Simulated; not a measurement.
**ZrIr (Pm-3m): phonons and vibrational spectra**

Aim: the vibrations of ZrIr (Pm-3m), their spectra, and whether the structure is stable.

Program: an electronic-structure code. Level of theory: DFT PBEsol, scalar-relativistic, plane waves, PAW; PAW set soft_1. Results are calculated unless marked as measured.

**1. Starting point**

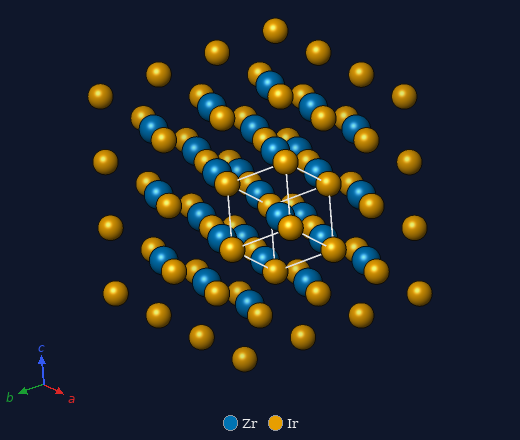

The cell as given, from a free direction (zirconium blue, iridium orange). 3×3×3 cells are drawn. Some periodic images of atoms are drawn too.

Structure file:

```cif
data_structure
_symmetry_space_group_name_H-M 'P 1'
_symmetry_Int_Tables_number 1
_cell_length_a 3.3180
_cell_length_b 3.3180
_cell_length_c 3.3180
_cell_angle_alpha 90.000
_cell_angle_beta 90.000
_cell_angle_gamma 90.000
_cell_volume 36.53
loop_
_atom_site_label
_atom_site_type_symbol
_atom_site_fract_x
_atom_site_fract_y
_atom_site_fract_z
_atom_site_occupancy
Zr1 Zr 0.50000 0.50000 0.50000 1
Ir2 Ir 0.00000 0.00000 0.00000 1
```

**2. Relaxation**

The cell and atoms are relaxed, since residual forces and stress would shift the frequencies.

The input, input.yaml:

```yaml
crystal:
  lattice:
    - [3.318, 0.0, 0.0]
    - [0.0, 3.318, 0.0]
    - [0.0, 0.0, 3.318]
  atoms:
    - { symbol: Zr, position: [0.5, 0.5, 0.5] }
    - { symbol: Ir, position: [0.0, 0.0, 0.0] }
kpoints:
  mp_grid: { grid: [12, 12, 12] }
hamiltonian:
  xc: pbesol
  pseudopotentials: { kind: paw, paw: { folder: soft_1 }, xc_functional: pbe }
scf:
  occupations: { method: gaussian, width: 0.1 }
output:
  forces: true
  stress: true
  eigenvalues: true
relax:
  adjacent_minimum: "off"
  f_tol: 0.005
  max_steps: 80
  cell: { stress_tol: 0.05 }
```

Launch:

```bash
> dft run input.yaml --threads 4 --pin off --max-ram 10240MiB --backend cpu --events-out ev --progress --plain --runs-dir out
```

Numbers of over 12 decimals in the logs are rounded to 6 here.

The log of the run:

```text
Engine: dft, aarch64-unknown-linux-gnu
Pseudopotentials: kind: paw
Pseudopotential: Zr, paw, valence charge 12, recommended cutoff 420 eV (normal), soft_1/Zr.paw
Pseudopotential: Ir, paw, valence charge 17, recommended cutoff 420 eV (normal), soft_1/Ir.paw
Functional definition: PBEsol
  exchange = pbesol_x
  correlation = pbesol_c
Crystal: 2 atoms, lattice volume = 36.528 Å³
Basis set: ecut = 420 eV, 739 PW (Γ), exchange–correlation on 48×48×48 points (8 copies of the dense FFT grid, shifted against one another)
Bands: 19, of which v1, the nominal top of the filled ones, is band 15 counted from 1 (14 counted from 0)
Symmetry: 48 space group operations
Space group: Pm-3m (ITA 221), of the structure as read, at distance tolerance 3.3e-5 Å
k-points: 84 of 1728
Non-local potential: Zr, projectors of the file, l = 0: 3, l = 1: 2, l = 2: 2, l = 3: 1
Non-local potential: Ir, projectors of the file, l = 0: 3, l = 1: 2, l = 2: 2, l = 3: 1
PAW form: soft (Blöchl's): semilocal exchange-correlation on the pseudo side does not see the compensation charge
PAW frozen core: Zr, regenerated for the run's functional, and the local potential with it (the file was generated under x = pbe(κ = 0.804, μ = 0.219515), c = pbe(β = 0.066725))
PAW frozen core: Ir, regenerated for the run's functional, and the local potential with it (the file was generated under x = pbe(κ = 0.804, μ = 0.219515), c = pbe(β = 0.066725))
PAW one-centre angular grid: Zr, 590 points (default); XC on 64 Gauss nodes
PAW one-centre angular grid: Ir, 590 points (default); XC on 64 Gauss nodes
Initial density: superposition of atomic densities (chi_scale 0.1, normalization cell, long waves kept (reshape's long-wave potential 0.00 eV rms))
Initial wavefunctions: pseudopotential atomic-orbital guess
Functional: x = pbesol(κ = 0.804, μ = 0.123457), c = pbesol(β = 0.046)
SCF iter   1: F=—  HF=-15931.743851 eV  |F-HF|=—  |Δ(HF+E_count)|=         —  Δρ=1.28e-1  dr2=1.02e1  ethr=3.10e-3  ⟨swp⟩=4.1  Hψ=6356  notcnv=0
preconditioner: auto → none  [metal: Δε(μ)=0.005 eV  Ē_g=5.147 eV  σ=0.100 eV  W_gap=0.03  n_scr=6 (ndim 8)  ℏωp=22.2 eV  f_vac=0.000  D(μ)=3.38/eV (n_scr^D=32)  sad-step TF]
SCF iter   2: F=—  HF=-15931.129288 eV  |F-HF|=—  |Δ(HF+E_count)|=   6.15e-1  Δρ=8.36e-2  dr2=4.82e0  ethr=3.10e-3  ⟨swp⟩=2.0  Hψ=2574  notcnv=0  defer=15
SCF iter   3: F=—  HF=-15930.621795 eV  |F-HF|=—  |Δ(HF+E_count)|=   5.07e-1  Δρ=1.99e-2  dr2=2.97e-1  ethr=3.10e-3  ⟨swp⟩=2.0  Hψ=2452  notcnv=0  defer=15
SCF iter   4: F=—  HF=-15930.584705 eV  |F-HF|=—  |Δ(HF+E_count)|=   3.71e-2  Δρ=1.95e-3  dr2=2.02e-3  ethr=1.02e-3  ⟨swp⟩=1.6  Hψ=2351  notcnv=0  defer=22
SCF iter   5: F=—  HF=-15930.584516 eV  |F-HF|=—  |Δ(HF+E_count)|=   1.88e-4  Δρ=3.33e-4  dr2=4.93e-5  ethr=6.97e-6  ⟨swp⟩=2.4  Hψ=2609  notcnv=0  defer=22
SCF iter   6: F=—  HF=-15930.584504 eV  |F-HF|=—  |Δ(HF+E_count)|=   1.20e-5  Δρ=4.58e-5  dr2=5.75e-7  ethr=1.70e-7  ⟨swp⟩=2.3  Hψ=2612  notcnv=0  defer=22
SCF iter   7: F=-15930.584504 eV  HF=-15930.584504 eV  |F-HF|=5.82e-9  |Δ(HF+E_count)|=   6.09e-8  Δρ=7.76e-6  dr2=1.25e-8  ethr=3.45e-10  ⟨swp⟩=6.1  Hψ=7143  notcnv=0
SCF 1 converged in 7 iterations: F = -15930.584504 eV  dr2 = 1.25e-8
  greatest PAW one-centre occupation: 1.000 electrons in one spin orbital (limit 2), on the Ir atom at site 1 (counted from 0), in its partial waves of l = 0
relax step   1: F+E_penalty+E_count = -15930.58450426 eV  Δ(F+E_penalty+E_count) = +0.000e0 eV  max|allowed force component| = 1.841e-30 eV/Å  Δτ_max = 0.0000 Å  P = -8.710 GPa  Ω = 36.528 Å³  (7 SCF iters, dr2 threshold 1.00e-7 eV, accepted)
Crystal: 2 atoms, lattice volume = 31.442 Å³
Basis set: ecut = 420 eV, 619 PW (Γ), exchange–correlation on 48×48×48 points (8 copies of the dense FFT grid, shifted against one another)
Initial density: handed on by an earlier stage of this run
Initial wavefunctions: those handed on with the density
iter 1 solved again at ethr=1.09e-3 eV; its pass at ethr=3.10e-3 eV (dr2=3.17e-1 eV) is discarded
SCF iter   1: F=—  HF=-15930.416671 eV  |F-HF|=—  |Δ(HF+E_count)|=         —  Δρ=2.34e-2  dr2=3.19e-1  ethr=1.09e-3  ⟨swp⟩=1.0  Hψ=8843  notcnv=0
preconditioner: auto → none  [metal: Δε(μ)=0.040 eV  Ē_g=13.681 eV  σ=0.100 eV  W_gap=0.22  n_scr=6 (ndim 8)  ℏωp=28.9 eV  f_vac=0.000  D(μ)=1.70/eV (n_scr^D=18)]
SCF iter   2: F=—  HF=-15930.378524 eV  |F-HF|=—  |Δ(HF+E_count)|=   3.81e-2  Δρ=9.04e-3  dr2=5.07e-2  ethr=1.09e-3  ⟨swp⟩=1.9  Hψ=1863  notcnv=0
SCF iter   3: F=—  HF=-15930.370763 eV  |F-HF|=—  |Δ(HF+E_count)|=   7.76e-3  Δρ=1.63e-3  dr2=1.09e-3  ethr=1.75e-4  ⟨swp⟩=1.3  Hψ=1678  notcnv=0
SCF iter   4: F=—  HF=-15930.370673 eV  |F-HF|=—  |Δ(HF+E_count)|=   9.04e-5  Δρ=2.63e-4  dr2=1.14e-5  ethr=3.77e-6  ⟨swp⟩=2.0  Hψ=2016  notcnv=0
SCF iter   5: F=—  HF=-15930.370669 eV  |F-HF|=—  |Δ(HF+E_count)|=   3.45e-6  Δρ=3.56e-5  dr2=2.81e-7  ethr=3.91e-8  ⟨swp⟩=2.0  Hψ=2495  notcnv=0
SCF iter   6: F=-15930.370669 eV  HF=-15930.370669 eV  |F-HF|=3.87e-9  |Δ(HF+E_count)|=   2.82e-8  Δρ=4.06e-6  dr2=5.32e-9  ethr=6.90e-10  ⟨swp⟩=5.1  Hψ=6930  notcnv=0
SCF 2 converged in 6 iterations: F = -15930.370669 eV  dr2 = 5.32e-9
relax step   2: F+E_penalty+E_count = -15930.37066915 eV  Δ(F+E_penalty+E_count) = +2.138e-1 eV  max|allowed force component| = 7.757e-30 eV/Å  Δτ_max = 0.0000 Å  P = +26.813 GPa  Ω = 31.442 Å³  energy of the carried Pulay correction = +8.305e-4 eV  (6 SCF iters, dr2 threshold 2.00e-7 eV, rejected (line search))
Crystal: 2 atoms, lattice volume = 35.135 Å³
Basis set: ecut = 420 eV, 691 PW (Γ), exchange–correlation on 48×48×48 points (8 copies of the dense FFT grid, shifted against one another)
iter 1 solved again at ethr=8.04e-4 eV; its pass at ethr=3.10e-3 eV (dr2=2.33e-1 eV) is discarded
SCF iter   1: F=—  HF=-15930.663539 eV  |F-HF|=—  |Δ(HF+E_count)|=         —  Δρ=1.85e-2  dr2=2.38e-1  ethr=8.04e-4  ⟨swp⟩=1.0  Hψ=8782  notcnv=0
preconditioner: auto → none  [metal: Δε(μ)=0.035 eV  Ē_g=13.206 eV  σ=0.100 eV  W_gap=0.20  n_scr=6 (ndim 8)  ℏωp=27.3 eV  f_vac=0.000  D(μ)=2.04/eV (n_scr^D=18)]
SCF iter   2: F=—  HF=-15930.635167 eV  |F-HF|=—  |Δ(HF+E_count)|=   2.84e-2  Δρ=6.66e-3  dr2=3.25e-2  ethr=8.04e-4  ⟨swp⟩=1.7  Hψ=1743  notcnv=0
SCF iter   3: F=—  HF=-15930.630461 eV  |F-HF|=—  |Δ(HF+E_count)|=   4.71e-3  Δρ=1.08e-3  dr2=4.18e-4  ethr=1.12e-4  ⟨swp⟩=1.4  Hψ=1697  notcnv=0
SCF iter   4: F=—  HF=-15930.630458 eV  |F-HF|=—  |Δ(HF+E_count)|=   2.72e-6  Δρ=2.12e-4  dr2=7.92e-6  ethr=1.44e-6  ⟨swp⟩=2.1  Hψ=2009  notcnv=0
SCF iter   5: F=—  HF=-15930.630453 eV  |F-HF|=—  |Δ(HF+E_count)|=   4.71e-6  Δρ=2.41e-5  dr2=1.17e-7  ethr=2.73e-8  ⟨swp⟩=2.3  Hψ=2439  notcnv=0
SCF iter   6: F=—  HF=-15930.630453 eV  |F-HF|=—  |Δ(HF+E_count)|=   4.89e-7  Δρ=3.14e-6  dr2=1.04e-9  ethr=4.04e-10  ⟨swp⟩=2.2  Hψ=2764  notcnv=0
SCF iter   7: F=—  HF=-15930.630453 eV  |F-HF|=—  |Δ(HF+E_count)|=  2.26e-10  Δρ=5.12e-7  dr2=9.90e-11  ethr=3.59e-12  ⟨swp⟩=2.0  Hψ=2734  notcnv=0
SCF iter   8: F=-15930.630453 eV  HF=-15930.630453 eV  |F-HF|=3.64e-12  |Δ(HF+E_count)|=  2.00e-11  Δρ=5.02e-8  dr2=7.50e-13  ethr=1.00e-12  ⟨swp⟩=5.0  Hψ=6803  notcnv=0
the search or the solves at the SCF's close seem to have found levels that the self-consistency loop had missed (the run counts 1). By its estimate they hold under 1e-12 electrons; where the run keeps them, the occupations were computed again with them
SCF 3 converged in 8 iterations: F = -15930.630453 eV  dr2 = 7.50e-13
relax step   3: F+E_penalty+E_count = -15930.63045264 eV  Δ(F+E_penalty+E_count) = -4.595e-2 eV  max|allowed force component| = 1.157e-29 eV/Å  Δτ_max = 0.0000 Å  P = -1.554 GPa  Ω = 35.135 Å³  energy of the carried Pulay correction = +2.157e-4 eV  (8 SCF iters, accepted)
[...]
relax step   4: F+E_penalty+E_count = -15930.63179309 eV  Δ(F+E_penalty+E_count) = -1.340e-3 eV  max|allowed force component| = 5.160e-30 eV/Å  Δτ_max = 0.0000 Å  P = +0.129 GPa  Ω = 34.847 Å³  energy of the carried Pulay correction = +2.615e-4 eV  (6 SCF iters, dr2 threshold 2.00e-7 eV, accepted)
[...]
relax step   5: F+E_penalty+E_count = -15930.63179843 eV  Δ(F+E_penalty+E_count) = -5.338e-6 eV  max|allowed force component| = 2.314e-29 eV/Å  Δτ_max = 0.0000 Å  P = +0.002 GPa  Ω = 34.868 Å³  energy of the carried Pulay correction = +2.581e-4 eV  (6 SCF iters, dr2 threshold 4.18e-8 eV, accepted)
Initial wavefunctions: pseudopotential atomic-orbital guess (no wavefunctions were taken with the density)
iter 1 solved again at ethr=2.26e-8 eV; its pass at ethr=3.10e-3 eV (dr2=6.55e-6 eV) is discarded
SCF iter   1: F=—  HF=-15930.631519 eV  |F-HF|=—  |Δ(HF+E_count)|=         —  Δρ=6.73e-5  dr2=2.52e-7  ethr=2.26e-8  ⟨swp⟩=3.0  Hψ=11333  notcnv=0
preconditioner: auto → none  [metal: Δε(μ)=0.021 eV  Ē_g=5.718 eV  σ=0.100 eV  W_gap=0.12  n_scr=6 (ndim 8)  ℏωp=22.7 eV  f_vac=0.000  D(μ)=2.00/eV (n_scr^D=18)]
SCF iter   2: F=—  HF=-15930.631521 eV  |F-HF|=—  |Δ(HF+E_count)|=   1.35e-6  Δρ=3.20e-5  dr2=5.22e-8  ethr=8.69e-10  ⟨swp⟩=2.2  Hψ=2756  notcnv=0
SCF iter   3: F=—  HF=-15930.631521 eV  |F-HF|=—  |Δ(HF+E_count)|=   3.37e-8  Δρ=3.32e-6  dr2=1.87e-9  ethr=1.80e-10  ⟨swp⟩=3.0  Hψ=2811  notcnv=0
SCF iter   4: F=—  HF=-15930.631521 eV  |F-HF|=—  |Δ(HF+E_count)|=  3.22e-10  Δρ=8.52e-7  dr2=1.17e-10  ethr=6.44e-12  ⟨swp⟩=2.6  Hψ=2825  notcnv=0
iter 5 did not close the SCF: its close was put off for the readings that it lacked (scf_convergence_deferred on its scf_iter line)
SCF iter   5: F=-15930.631521 eV  HF=-15930.631521 eV  |F-HF|=3.64e-12  |Δ(HF+E_count)|=  4.00e-11  Δρ=1.10e-7  dr2=2.89e-12  ethr=1.00e-12  ⟨swp⟩=1.0  Hψ=1596  notcnv=0
SCF iter   6: F=-15930.631521 eV  HF=-15930.631521 eV  |F-HF|=7.28e-12  |Δ(HF+E_count)|=  7.28e-12  Δρ=1.33e-8  dr2=2.73e-14  ethr=1.00e-12  ⟨swp⟩=3.8  Hψ=6272  notcnv=0
SCF 6 converged in 6 iterations: F = -15930.631521 eV  dr2 = 2.73e-14
relax step   6: F+E_penalty+E_count = -15930.63152067 eV  Δ(F+E_penalty+E_count) = +2.778e-4 eV  max|allowed force component| = 2.735e-29 eV/Å  Δτ_max = 0.0000 Å  P = +0.005 GPa  Ω = 34.868 Å³  stress off target by 5.36e-3 GPa  SCF on the basis re-selected at this cell (its energy is not comparable with the rows above)  (6 SCF iters)
basis re-selected at this cell: Δ(F+E_penalty+E_count) = +2.778e-4 eV, ΔP = +0.004 GPa vs the last step (what re-selecting the basis moved, of the pressure what is left beyond the Pulay correction that the steps carried, after the strain that the cell walked since its last selection, with what the two solves' SCF thresholds leave and, on support functions, any second-order correction that the steps lacked; it is no m [...]
SCF converged after 6 iterations
Free energy (F): -15930.631521 eV
Harris-Foulkes:  -15930.631521 eV  (|F-HF|=7.28e-12)
Internal energy: -15930.621530 eV  (E = F + TS)
E sigma→0 (E₀):  -15930.626525 eV
Entropy (-TS):   -0.009991 eV (-4.995 meV/atom)
Fermi energy:    19.973957 eV
--- Per-component energies (eV) ---
  E_band       = -207.595091
  E_kinetic    = 858.959976
  E_local      = -1897.023979  (includes V_loc(G=0)·N_el)
  E_nonlocal   = 269.483083
  E_hartree    = 690.145482
  E_xc         = -383.863675
  E_vxc        = -440.286337  (∫ρ·V_xc dr)
  E_paw        = -12040.157683  (= ΣΔE_a)
  E_vpaw       = -379.019128  (= ΣTr[D̂ρ^β])
  E_aug_tail   = 0.000333  (compensation charges beyond the density's cutoff)
  E_ewald      = -3428.596134
  E_core_change = 0.431069  (= ΣΔE_core)
  E_smearing   = -0.009991  (= −TS)
  E_closure    = -0.000000  (closes the sum)
  Σ components = -15930.631521   (vs F -15930.631521, Δ=0.00e0)
--- Forces (eV/Å), atoms counted from 1 ---
  atom   1  Zr    -0.00000000    -0.00000000     0.00000000
  atom   2  Ir    -0.00000000     0.00000000    -0.00000000
  max |Σ_I F_I| component: 4.63e-29 eV/Å
--- Stress (GPa, compression-positive) ---
        0.005361       0.000000      -0.000000
        0.000000       0.005361       0.000000
       -0.000000       0.000000       0.005361
  P = ⅓ Tr σ = 0.0054 GPa (0.054 kbar)
--- Band table (eV; the first three rows and the last of 84) ---
  k-point 0: bands = [... 11 lower, 17.4519, 17.4519, 17.4519, 21.3301, 21.3301, 24.4631, 24.4631, 24.4631]
  k-point 1: bands = [... 11 lower, 17.4353, 17.4353, 17.4917, 21.1576, 21.3893, 23.8923, 23.8923, 24.3632]
  k-point 2: bands = [... 11 lower, 17.3951, 17.3951, 17.6048, 20.6865, 21.5158, 22.8788, 22.8788, 24.0898]
  k-point 83: bands = [... 11 lower, 17.3716, 17.3716, 17.3716, 19.3310, 19.3310, 22.8800, 24.7612, 24.7612]
--- Relaxed structure (5 steps of the walk, 4 accepted, 1 SCFs on fresh bases) ---
  F+E_penalty+E_count = -15930.63152067 eV   max|allowed force component| = 2.735e-29 eV/Å   (the final SCF, on the basis selected at the relaxed cell)
  cell:  # Å, volume = 34.8680 Å³
    - [3.266949, 0, 0]
    - [0, 3.266949, 0.0]
    - [0, 0.0, 3.266949]
  atoms:
    - { symbol: Zr, position: [0.500000, 0.500000, 0.500000] }
    - { symbol: Ir, position: [0, 0, 0] }
```

It took 4.7 s on 4 threads of Arm Neoverse V2, shared host; peak memory 0.37 GiB.

Relaxation path:

| step | energy less that of the first step (eV) | largest force component (eV/Å) | pressure (GPa) | volume (Å³) |
| --- | --- | --- | --- | --- |
| 1 | 0.0000 | 0.0000 | -8.71 | 36.53 |
| 2 | 0.2138 | 0.0000 | 26.81 | 31.44 |
| 3 | -0.0459 | 0.0000 | -1.55 | 35.14 |
| 4 | -0.0473 | 0.0000 | 0.13 | 34.85 |
| 5 | -0.0473 | 0.0000 | 0.00 | 34.87 |
| 6* | -0.0470 | 0.0000 | 0.01 | 34.87 |

Relaxation steps marked * repeat the geometry before them on a plane-wave basis chosen anew for their cell, so energy and pressure can jump there. Relaxation step 2 was tried and not accepted.

Forces are held to the 48 operations that the run works with; a distortion that breaks them can't arise in this run.

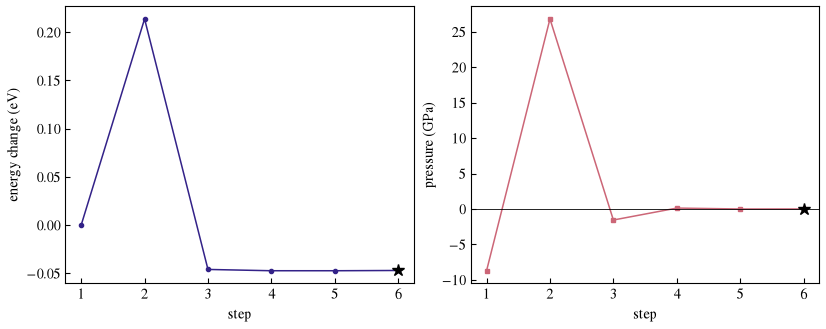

Energy and pressure along the relaxation. Stars mark steps on a basis chosen anew.

| conventional cell, symmetrised | before | after | change |
| --- | --- | --- | --- |
| a (Å) | 3.318 | 3.267 | -1.5 % |
| b (Å) | 3.318 | 3.267 | -1.5 % |
| c (Å) | 3.318 | 3.267 | -1.5 % |
| volume (Å³/atom) | 18.26 | 17.43 | -4.5 % |

The relaxed structure:

```
Zr Ir
1.0
     3.26695    0.00000    0.00000
     0.00000    3.26695    0.00000
     0.00000    0.00000    3.26695
Zr Ir
1 1
Cartesian
  1.6335 1.6335 1.6335
  0.0000 0.0000 0.0000
```

Numbers from this step:

| Property | Result |
| --- | --- |
| pressure | 0.005361 GPa |
| volume per atom | 17.43 Å³ |
| gap on the k-mesh | 0 eV |

In this step the volume went from 18.26 to 17.43 Å³/atom.

**3. Tight relaxation**

Phonons need a cell at rest on their own settings, so the relaxation is repeated with tight tolerances on forces and stress, using the mesh and the filling of the phonon run that follows.

input.yaml, the sections that differ from step 2:

```yaml
crystal:
  lattice:
    - [3.2669493626, 0.0, 0.0]
    - [0.0, 3.2669493626, 0.0]
    - [0.0, 0.0, 3.2669493626]
  atoms:
    - { symbol: Zr, position: [0.5, 0.5, 0.5] }
    - { symbol: Ir, position: [0.0, 0.0, 0.0] }
scf:
  occupations: { method: methfessel_paxton, width: 0.2 }
relax:
  adjacent_minimum: "off"
  f_tol: 0.001
  max_steps: 60
  cell: { stress_tol: 0.01 }
# kpoints, hamiltonian, output: as in step 2
```

The log of the run:

```text
[...]
Crystal: 2 atoms, lattice volume = 34.868 Å³
Basis set: ecut = 420 eV, 691 PW (Γ), exchange–correlation on 48×48×48 points (8 copies of the dense FFT grid, shifted against one another)
Bands: 19, of which v1, the nominal top of the filled ones, is band 15 counted from 1 (14 counted from 0)
Symmetry: 48 space group operations
[...]
k-points: 84 of 1728
[...]
k-point 83: bands = [... 11 lower, 17.3712, 17.3712, 17.3712, 19.3325, 19.3325, 22.8807, 24.7595, 24.7595]
--- Relaxed structure (1 steps of the walk, 1 accepted, 1 SCFs on fresh bases) ---
[...]
cell:  # Å, volume = 34.8680 Å³
    - [3.2669493626, 0.0, 0.0]
    - [0.0, 3.2669493626, 0.0]
    - [0.0, 0.0, 3.2669493626]
  atoms:
    - { symbol: Zr, position: [0.5, 0.5, 0.5] }
    - { symbol: Ir, position: [0.0, 0.0, 0.0] }
[key lines of the parts left out:]
SCF converged after 5 iterations
Free energy (F): -15930.626617 eV
Fermi energy:    19.971466 eV
P = ⅓ Tr σ = 0.0079 GPa (0.079 kbar)
```

The job ended after 1.7 s (4 threads; peak memory 0.37 GiB; 5.9 s of CPU time).

Little changed from the start: no atom moved by 0.005 Å and no cell edge by 0.1 %.

This step gave:

```yaml
pressure: 0.007865 GPa
```

The forces vanish by symmetry and the pressure is 0.008 GPa, within the tolerances set. The cell now holds 17.43 Å³/atom.

[end of part 1 of 2]

[Logs are printed without paths, hosts, clocks, repeated set-up lines and the standing remarks that a program may print on its own settings, such as how far it seeks lower states.]

[Hosts, paths, dates, database ids (printed as entryN), source tags and the programs' standing remarks are cut or masked in the printed files.]
